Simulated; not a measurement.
Consider Ga2CuP2 (slab).

The calculation's input:

```
crystal:
  lattice:
    - [3.8511296008, 0.0, 0.0]
    - [-1.9255648004, 3.3351760676, 0.0]
    - [0.0, 0.0, 21.2288384494]
  atoms:
    - { symbol: P, position: [0.0, 0.0, 0.1884229328] }
    - { symbol: Ga, position: [0.3333333333, 0.6666666667, 0.2254531518] }
    - { symbol: P, position: [0.3333333333, 0.6666666667, 0.3463227134] }
    - { symbol: Ga, position: [0.6666666667, 0.3333333333, 0.3734937485] }
    - { symbol: Cu, position: [1.1666666667, 0.6666666667, 0.4912580815], spin: 1.0 }
basis:
  ecutwfc: 420
kpoints:
  mp_grid: { grid: [9, 9, 1] }
hamiltonian:
  xc: pbe
  pseudopotentials: { kind: paw, paw: { folder: soft_1 } }
  dispersion: d3bj
scf:
  occupations: { method: gaussian, width: 0.05 }
output:
  forces: true
  eigenvalues: true
  populations: true
  write_density: true
  write_potential: true
  elf: true
  volumetric_format: npy
magnetization:
  spin_polarized: true
efield:
  axis: 3
  dipole_correction: true
  ramp_width: 0.04
```

Run with:

```sh
dft run input.yaml --threads 1 --pin off --max-ram 3072MiB --backend cpu --events-out ev --progress --plain --runs-dir out
```

A point of a scan over the structure, not its minimum; not relaxed (largest force 0.8 eV/Å); PAW files of the earlier set (soft_1); the program warned that a starting moment wasn't kept; spin-polarised.

Method: DFT PBE+D3(BJ), scalar-relativistic, plane waves, PAW.

Question: What will maps of the valence pseudo-density and electron localisation function show?

Answer: Cu–P (3.14 Å): ρ is about 0.12 e/Å³ halfway; the ELF peaks at about 0.70 in the valence shell of P, 0.9 Å from its nucleus, and drops to about 0.15 between the two atoms.
Ga–P (2.57 Å): ρ at the midpoint is about 0.37 e/Å³; the ELF peaks at about 0.90 in the valence shell of P, 0.8 Å from its nucleus, and is about 0.65 at the midpoint.

Question: Metal or insulator at this level of theory?

Answer: It is metallic or semimetallic at this level of theory: no gap opens.

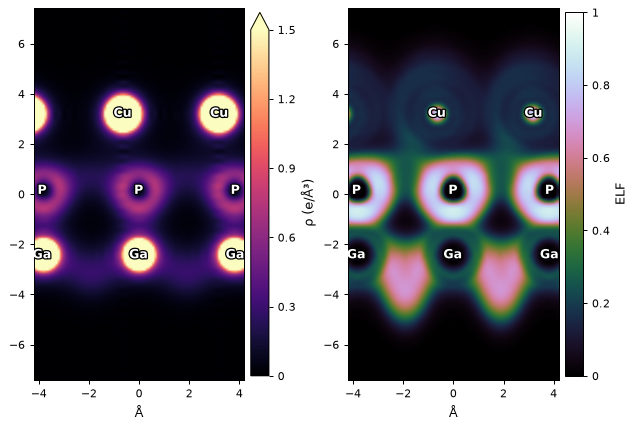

Computed valence pseudo-density and electron localisation function on the (010) plane of the calculation cell, a cut from vacuum to vacuum, in this order. 

The density is the valence pseudo-density of a PAW calculation; it isn't the true density close to the nuclei.

Timing: the PBE+D3(BJ) single point behind this (5 atoms in its input) took 5.1 min of wall time on one thread of Intel Xeon Platinum 8488C (Sapphire Rapids), with a peak memory of 0.86 GiB. The host was shared, and the program was a development build.
